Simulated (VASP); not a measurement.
## A single sheet of In3Te4: what the settings do to the work function

How far does the level below the vacuum of a single sheet of In3Te4 depend on the numerical settings, and how far on the functional?

Program: VASP 6.6.1. Level of theory: PBEsol; plane waves and PAW (Te, In), in the first sound run; inputs show where later runs differ. Results are calculated unless marked as measured.

### 1. Set-up

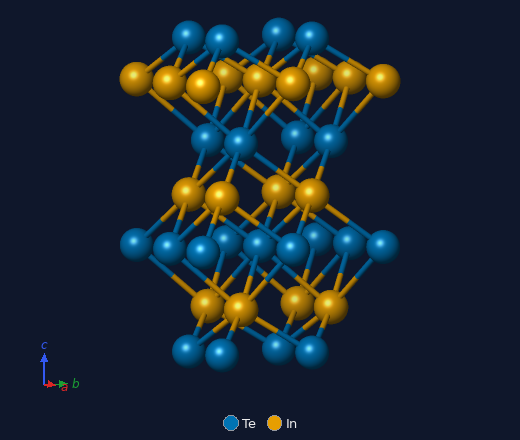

The starting structure, seen from the side, with the c axis up (tellurium blue, indium orange). 2×2×1 cells are drawn. Some periodic images of atoms are drawn too.

The cell holds 7 atoms: 4 Te and 3 In. Cell: a = 4.341 Å, b = 4.341 Å, c = 25.698 Å, α = 90.0°, β = 90.0°, γ = 120.0°. It derives from In3Te4. 1 sheet cut from a layered arrangement of the crystal. Vacuum lies along c.

### 2. The base run

The base run sets the number that all others are held against.

File INCAR:

```
SYSTEM = In3Te4
PREC = Normal
ENCUT = 350
EDIFF = 1E-06
NELM = 120
ISMEAR = 0
SIGMA = 0.05
LREAL = .FALSE.
ALGO = Normal
GGA = PS
NBANDS = 23
LORBIT = 11
LWAVE = .FALSE.
LCHARG = .FALSE.
KPAR = 4
IDIPOL = 3
LDIPOL = .TRUE.
DIPOL = 0.5 0.5 0.5
LVHAR = .TRUE.
LVACPOTAV = .TRUE.
NEDOS = 1500
```

File POSCAR:

```
In3Te4
1.0
    4.3405758950      0.0000000000      0.0000000000
   -2.1702879470      3.7590489920      0.0000000000
    0.0000000000      0.0000000000     25.6978597092
Te In
4 3
Direct
    0.6666666670      0.3333333330      0.7081469010
    0.3333333330      0.6666666670      0.5690649370
    0.0000000000      0.0000000000      0.4309350630
    0.6666666670      0.3333333330      0.2918530990
    0.0000000000      0.0000000000      0.6508141500
    0.6666666670      0.3333333330      0.5000000000
    0.3333333330      0.6666666670      0.3491858500
```

File KPOINTS:

```
Automatic mesh
0
Gamma
9 9 1
0 0 0
```

The projector-augmented-wave data sets are Te and In (PBE family, release 64).

Command:

```sh
$ mpirun -np 4 vasp_std
```

Log:

```text
[banner, memory and clock lines left out]
running    4 mpi-ranks, on    1 nodes
 distrk:  each k-point on    1 cores,    4 groups
 distr:  one band on    1 cores,    1 groups

 POSCAR found type information on POSCAR TeIn
 POSCAR found :  2 types and       7 ions
|                                                                             |
|               ----> ADVICE to this user running VASP <----                  |
|                                                                             |
|     You enforced a specific xc type in the INCAR file but a different       |
|     [... a line on the potential file left out ...]
|     I HOPE YOU KNOW WHAT YOU ARE DOING!                                     |
|                                                                             |

 LDA part: xc-table for (Slater+PW92), standard interpolation
 POSCAR, INCAR and KPOINTS ok, starting setup
 FFT: planning ... GRIDC
 FFT: planning ... GRID_SOFT
 FFT: planning ... GRID
 WAVECAR not read
 entering main loop
       N       E                     dE             d eps       ncg     rms          rms(c)
DAV:   1     0.163310590417E+03    0.16331E+03   -0.80994E+03   552   0.750E+02
DAV:   2    -0.670442439408E+01   -0.17002E+03   -0.16373E+03   783   0.147E+02
DAV:   3    -0.243063089642E+02   -0.17602E+02   -0.17420E+02   692   0.521E+01
DAV:   4    -0.250961196536E+02   -0.78981E+00   -0.78882E+00   833   0.128E+01
DAV:   5    -0.251137161377E+02   -0.17596E-01   -0.17595E-01   790   0.225E+00    0.918E+00
DAV:   6    -0.247952088737E+02    0.31851E+00   -0.34257E-01   728   0.249E+00    0.581E+00
DAV:   7    -0.247110980924E+02    0.84111E-01   -0.49784E-01   685   0.262E+00    0.143E+00
DAV:   8    -0.247054091771E+02    0.56889E-02   -0.43211E-02   692   0.101E+00    0.836E-01
DAV:   9    -0.247028888733E+02    0.25203E-02   -0.81109E-03   706   0.366E-01    0.548E-01
DAV:  10    -0.247024156126E+02    0.47326E-03   -0.34233E-03   701   0.219E-01    0.178E-01
DAV:  11    -0.247024185531E+02   -0.29405E-05   -0.25882E-04   722   0.950E-02    0.117E-01
DAV:  12    -0.247023866533E+02    0.31900E-04   -0.11317E-04   707   0.505E-02    0.484E-02
DAV:  13    -0.247023708658E+02    0.15788E-04   -0.63645E-05   706   0.301E-02    0.151E-02
DAV:  14    -0.247023878095E+02   -0.16944E-04   -0.69618E-06   699   0.110E-02    0.939E-03
DAV:  15    -0.247024280165E+02   -0.40207E-04   -0.12766E-05   636   0.111E-02    0.124E-02
DAV:  16    -0.247024389148E+02   -0.10898E-04   -0.43288E-06   583   0.623E-03    0.843E-03
DAV:  17    -0.247024554480E+02   -0.16533E-04   -0.78063E-07   493   0.445E-03    0.241E-03
DAV:  18    -0.247024766437E+02   -0.21196E-04   -0.47604E-06   541   0.659E-03    0.428E-03
DAV:  19    -0.247024917003E+02   -0.15057E-04   -0.44197E-07   480   0.306E-03    0.450E-03
DAV:  20    -0.247025014278E+02   -0.97275E-05   -0.38082E-07   437   0.247E-03    0.192E-03
DAV:  21    -0.247025045751E+02   -0.31473E-05   -0.96973E-08   402   0.129E-03    0.166E-03
DAV:  22    -0.247025067899E+02   -0.22148E-05   -0.43586E-08   430   0.742E-04    0.685E-04
DAV:  23    -0.247025080516E+02   -0.12617E-05   -0.25359E-08   367   0.481E-04    0.496E-04
DAV:  24    -0.247025083618E+02   -0.31024E-06   -0.74945E-09   353   0.247E-04
|                                                                             |
|           W    W    AA    RRRRR   N    N  II  N    N   GGGG   !!!           |
|           W    W   A  A   R    R  NN   N  II  NN   N  G    G  !!!           |
|           W    W  A    A  R    R  N N  N  II  N N  N  G       !!!           |
|           W WW W  AAAAAA  RRRRR   N  N N  II  N  N N  G  GGG   !            |
|           WW  WW  A    A  R   R   N   NN  II  N   NN  G    G                |
|           W    W  A    A  R    R  N    N  II  N    N   GGGG   !!!           |
|                                                                             |
|     Did not find any points to average over, which means that no vacuum     |
|     field-free region was found. Please increase the size of  your cell     |
|     in the dimension of the dipole correction to obtain accurate            |
|     workfunction values.                                                    |
|                                                                             |

   1 F= -.24702508E+02 E0= -.24700428E+02  d E =-.416025E-02
```

Wall time 21 s (4 MPI ranks of Intel Xeon Platinum 8259CL at 2.50GHz (Skylake/Cascade Lake), shared host); peak memory 0.98 GiB; 79 s of CPU time.

The logs omit lines about the potential files and the build; timing stands in the text.

From OUTCAR (step 2):

```text
ion  position               nearest neighbor table
   1  0.667  0.333  0.708-   5 2.91   5 2.91   5 2.91
   2  0.333  0.667  0.569-   6 3.07   6 3.07   6 3.07   5 3.27   5 3.27   5 3.27
   3  0.000  0.000  0.431-   6 3.07   6 3.07   6 3.07   7 3.27   7 3.27   7 3.27
   4  0.667  0.333  0.292-   7 2.91   7 2.91   7 2.91
   5  0.000  0.000  0.651-   1 2.91   1 2.91   1 2.91   2 3.27   2 3.27   2 3.27
   6  0.667  0.333  0.500-   3 3.07   2 3.07   2 3.07   3 3.07   3 3.07   2 3.07
   7  0.333  0.667  0.349-   4 2.91   4 2.91   4 2.91   3 3.27   3 3.27   3 3.27

  LATTYP: Found a hexagonal cell.
 ALAT       =     4.3405758950
 C/A-ratio  =     5.9203802285

 Subroutine GETGRP returns: Found 12 space group operations
 (whereof  6 operations were pure point group operations)

The static configuration has the point symmetry C_3v.
 The point group associated with its full space group is D_3d.

 Found     12 irreducible k-points:

   k-points           NKPTS =     12   k-points in BZ     NKDIM =     12   number of bands    NBANDS=     23

   dimension x,y,z NGX =    20 NGY =   20 NGZ =  120
   dimension x,y,z NGXF=    40 NGYF=   40 NGZF=  240

   ENCUT  =  350.0 eV  25.72 Ry    5.07 a.u.   6.62  6.62 39.20*2*pi/ulx,y,z

   NELECT =      33.0000    total number of electrons

 k-points in reciprocal lattice and weights: Automatic mesh
   0.00000000  0.00000000  0.00000000       0.012
   0.11111111  0.00000000  0.00000000       0.074
   0.22222222  0.00000000  0.00000000       0.074
   0.33333333  0.00000000  0.00000000       0.074
   0.44444444  0.00000000  0.00000000       0.074
   0.11111111  0.11111111  0.00000000       0.074
   0.22222222  0.11111111  0.00000000       0.148
   0.33333333  0.11111111  0.00000000       0.148
   0.44444444  0.11111111  0.00000000       0.074
   0.22222222  0.22222222  0.00000000       0.074
   0.33333333  0.22222222  0.00000000       0.148
   0.33333333  0.33333333  0.00000000       0.025

 dipolmoment           0.000000      0.000000     -0.000000 electrons x Angstroem

 average (electrostatic) potential at core
       1 -93.6179       2 -93.9199       3 -93.9199       4 -93.6179       5 -42.2645
       6 -42.3628       7 -42.2645

 E-fermi :   0.2134

 k-point     1 :       0.0000    0.0000    0.0000
  band No.  band energies     occupation
    ...
     12      -0.7503      2.00000
     13      -0.4929      2.00000
     14      -0.4929      2.00000
     15      -0.4716      2.00000
     16      -0.4716      2.00000
     17       0.2798      0.06043
     18       1.2037      0.00000
     19       1.7031      0.00000
     20       2.0732      0.00000
     21       3.0828      0.00000
    ...

 k-point     2 :       0.1111    0.0000    0.0000
  band No.  band energies     occupation
    ...
     12      -1.0330      2.00000
     13      -0.9279      2.00000
     14      -0.9013      2.00000
     15      -0.5694      2.00000
     16      -0.4294      2.00000
     17       0.8875      0.00000
     18       1.4343      0.00000
     19       1.6742      0.00000
     20       2.6181      0.00000
     21       3.1177      0.00000
    ...

 k-point     3 :       0.2222    0.0000    0.0000
  band No.  band energies     occupation
    ...
     12      -1.4818      2.00000
     13      -1.2955      2.00000
     14      -0.8574      2.00000
     15      -0.8293      2.00000
     16      -0.4660      2.00000
     17       0.3328      0.00073
     18       1.2474      0.00000
     19       1.6169      0.00000
     20       2.9287      0.00000
     21       3.6437      0.00000
    ...

  Total       -3.7456169     -3.7456169     -2.9825897     -0.0000000      0.0000000      0.0000000
  in kB      -14.3123729    -14.3123729    -11.3967704     -0.0000000      0.0000000      0.0000000
  external PRESSURE =     -13.3405054 kB  Pullay stress =       0.0000000 kB

  energy-cutoff  :      350.00
  volume of cell :      419.30
      direct lattice vectors                 reciprocal lattice vectors
     4.340575895  0.000000000  0.000000000     0.230384176  0.133012366  0.000000000
    -2.170287947  3.759048992  0.000000000     0.000000000  0.266024732  0.000000000
     0.000000000  0.000000000 25.697859709     0.000000000  0.000000000  0.038913747

 POSITION                                       TOTAL-FORCE (eV/Angst)
 -----------------------------------------------------------------------------------
      2.17029      1.25302     18.19786         0.000000     -0.000000     -0.298735
     -0.00000      2.50603     14.62375        -0.000000      0.000000     -0.046737
      0.00000      0.00000     11.07411        -0.000000      0.000000      0.046737
      2.17029      1.25302      7.50000        -0.000000      0.000000      0.298735
      0.00000      0.00000     16.72453        -0.000000      0.000000      0.051154
      2.17029      1.25302     12.84893        -0.000000      0.000000     -0.000000
     -0.00000      2.50603      8.97333         0.000000     -0.000000     -0.051154
 -----------------------------------------------------------------------------------
    total drift:                               -0.000001      0.000001     -0.000018

  FREE ENERGIE OF THE ION-ELECTRON SYSTEM (eV)
  ---------------------------------------------------
  free  energy   TOTEN  =       -24.7025083618 eV

  energy  without entropy=      -24.6983481107  energy(sigma->0) =      -24.70042824

 vacuum level on the upper side and lower side of the slab         5.213         5.213

 total charge
# of ion       s       p       d       tot
------------------------------------------
    1        1.388   1.963   0.018   3.369
    2        1.387   1.945   0.024   3.356
    3        1.387   1.945   0.024   3.356
    4        1.388   1.963   0.018   3.369
    5        1.192   1.046   0.161   2.399
    6        1.223   0.972   0.152   2.347
    7        1.192   1.046   0.161   2.399
--------------------------------------------------
tot          9.158  10.879   0.558  20.595

[... 3 further parts left out ...]
```

This run has no spin polarisation. Its electron count is odd, so without a moment it is a metal by construction. The PAW data sets were made with PBE, which is usual practice but a small mismatch for other functionals. The data set In keeps the semicore shell frozen, which is cheaper and a little less accurate.

This step gave:

```yaml
electronic_cycles: 24
electrons: 33
free_energy_toten: -24.70 eV
energy_at_zero_smearing: -24.70 eV
fermi_energy: 0.2134 eV
metallic: yes
dipole_moment: 0, 0, 0 e·Å
vacuum_levels: 5.213, 5.213 eV
work_functions_of_the_upper_and_lower_face: 5.000, 5.000 eV
highest_filled_level_below_the_vacuum: 5.000 eV
```

The planar average of the electrostatic potential oscillates, so the rows of the table below give means over windows of 2.03 Å about each position, cut where the curve ends. Its maxima inside the range that stand out by 2 % of the span (Å: eV): 10.1: -0.0801, 12.1: -2.70, 13.6: -2.70, 15.6: -0.0801. Its minima: 7.5: -10.9, 11.1: -10.9, 12.8: -4.89, 14.6: -10.9, 18.2: -10.9.

Zero at the Fermi level. Planar average of the electrostatic potential against height; means over each step:

```csv
height (Å),planar average of the electrostatic potential (eV)
1.01,5.00
3.04,5.00
5.08,4.84
7.11,-4.79
9.14,-3.63
11.17,-6.41
13.20,-4.23
15.23,-5.32
17.26,-6.57
19.29,0.125
21.32,4.98
23.35,5.00
25.38,5.00
```

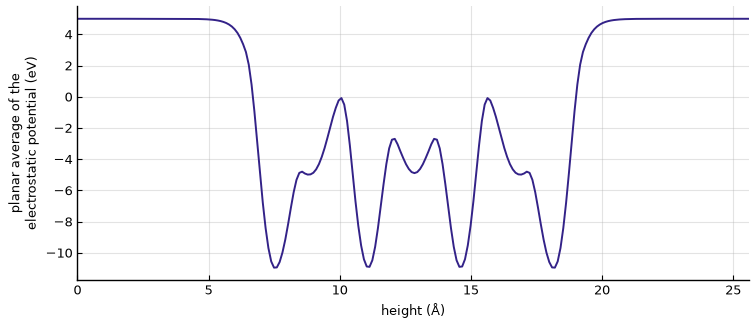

Planar average of the electrostatic potential, plotted against height.

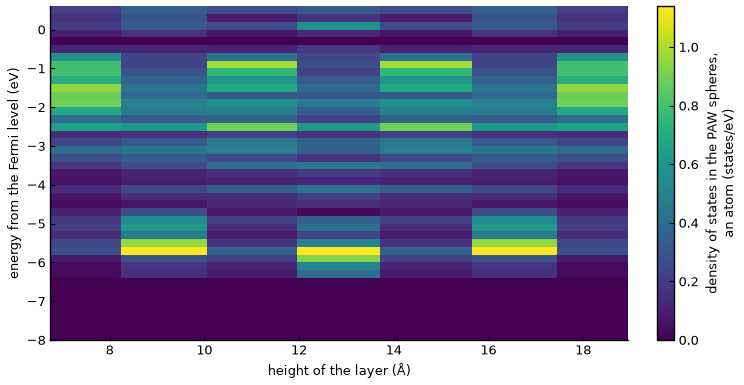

Density of states in the PAW spheres, an atom over height of the layer and energy from the Fermi level.

Force by atom:

```csv
atom,x (eV/Å),y (eV/Å),z (eV/Å),size
Te1,0.000,0.000,-0.299,0.299
Te2,0.000,0.000,-0.047,0.047
Te3,0.000,0.000,0.047,0.047
Te4,0.000,0.000,0.299,0.299
In5,0.000,0.000,0.051,0.051
In6,0.000,0.000,0.000,0.000
In7,0.000,0.000,-0.051,0.051
```

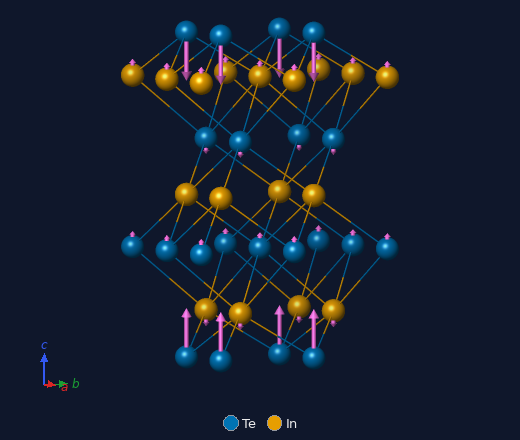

Force as arrows, the longest 0.299 eV/Å. 2×2×1 cells are drawn. Some periodic images of atoms are drawn too.

The highest filled level lies 5.00 eV below the vacuum at the upper face.

The map of layer states is cut here 0.5 eV above the Fermi level, so it leaves out the states above that.

(Part 1 of 5 ends here.)

[Lines on the potential files, build, host, timing and source positions are cut from VASP's logs without a mark.]

[Logs are printed without paths, hosts, clocks, repeated set-up lines and the standing remarks that a program may print on its own settings, such as how far it seeks lower states.]

[Hosts, paths, dates, database ids (printed as entryN), source tags and the programs' standing remarks are cut or masked in the printed files.]

[Runs that stopped without an error message from VASP are left out.]

[In band tables of VASP the shares of atoms and orbitals are scaled to a sum of 1 inside the atoms' spheres.]
